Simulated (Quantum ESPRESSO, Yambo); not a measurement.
Two runs on SiO2 (Quartz).

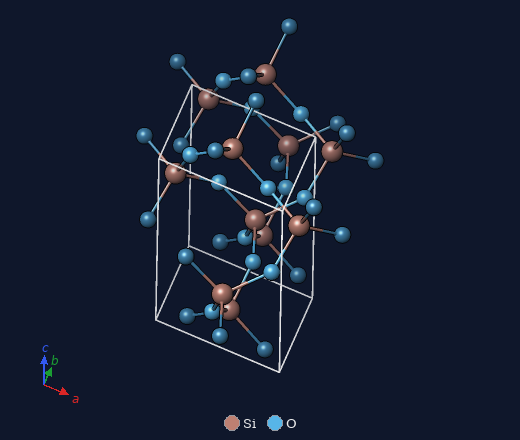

The structure (silicon pink, oxygen blue). 1×2×1 cells are drawn. Some periodic images of atoms are drawn too.

Symmetry: P3_121, No. 152, trigonal system. Conventional cell: a = 4.916 Å, b = 4.916 Å, c = 5.409 Å, α = 90.00°, β = 90.00°, γ = 120.00°. Nearest to Si lie 4 O at 1.61 Å. Nearest to O lie 2 Si at 1.61 Å. Farther neighbours and most contacts between anions are not listed.

```xyz
9
Lattice="4.9158 0.0000 0.0000 -2.4579 4.2572 0.0000 0.0000 0.0000 5.4091" Properties=species:S:1:pos:R:3 pbc="T T T"
Si    2.6068    0.0000    1.8030
Si   -1.3034    2.2576    3.6061
Si    1.1545    1.9996    0.0000
O    -0.2994    1.7633    4.7654
O     1.0805    3.1163    1.1594
O    -0.7811    3.6348    2.9624
O     1.6768    0.6224    0.6437
O     2.1585    2.4939    4.2497
O     3.5384    1.1409    2.4467
```

The cell and positions come from the Crystallography Open Database and are kept as given unless a step says otherwise.

The first (Yambo, G0W0 on LDA, norm-conserving files, 3×3×2 mesh, 216 bands, screening to 136.1 eV, Godby-Needs plasmon pole) moved the gap on the mesh from 5.80 eV to 8.78 eV.

Question: What gap does the second give (Yambo, G0W0 on LDA, norm-conserving files, 3×3×2 mesh, 496 bands, screening to 204.1 eV, Godby-Needs plasmon pole)?

8.95 eV, that is +0.17 eV from the first. More bands and a higher cutoff deepen the correlation part, unequally for the two edges.

In the G0W0 run levels were corrected at 2 k points alone, so a gap called «on the mesh» is the least over those, and an edge elsewhere would be missed.

The 3×3×2 mesh is coarse for this cell, which bears on the long-range parts of exchange and screening.

Measured cost of this study's runs, whether or not they are used above (LDA, SiO2, 9 atoms, cutoff 72 Ry), on shared hosts:

| program | run | k-mesh | bands | screening cutoff | frequencies | hardware | wall time |
| --- | --- | --- | --- | --- | --- | --- | --- |
| Quantum ESPRESSO's pw.x | SCF | 6×6×4 | – | – | – | 4 MPI ranks of Arm Neoverse V1 | 92 s |
| Quantum ESPRESSO's pw.x | states at fixed density | 3×3×2 | 496 | – | – | 4 MPI ranks of Arm Neoverse V1 | 2.7 min |

Each time is that of one step. Some steps read the files of earlier runs, which need not all be listed here.

[Paths, hosts, dates, memory and timing lines, banners, echoed tables and standing remarks are left out of the program output.]

[Logs are printed without paths, hosts, clocks, repeated set-up lines and the standing remarks that a program may print on its own settings, such as how far it seeks lower states.]

[Runs of the session that timed out or met a known fault of the program may be left out.]

[Hosts, paths, dates, database ids (printed as entryN), source tags and the programs' standing remarks are cut or masked in the printed files.]

[This study's Quantum ESPRESSO runs used version 7.5.]
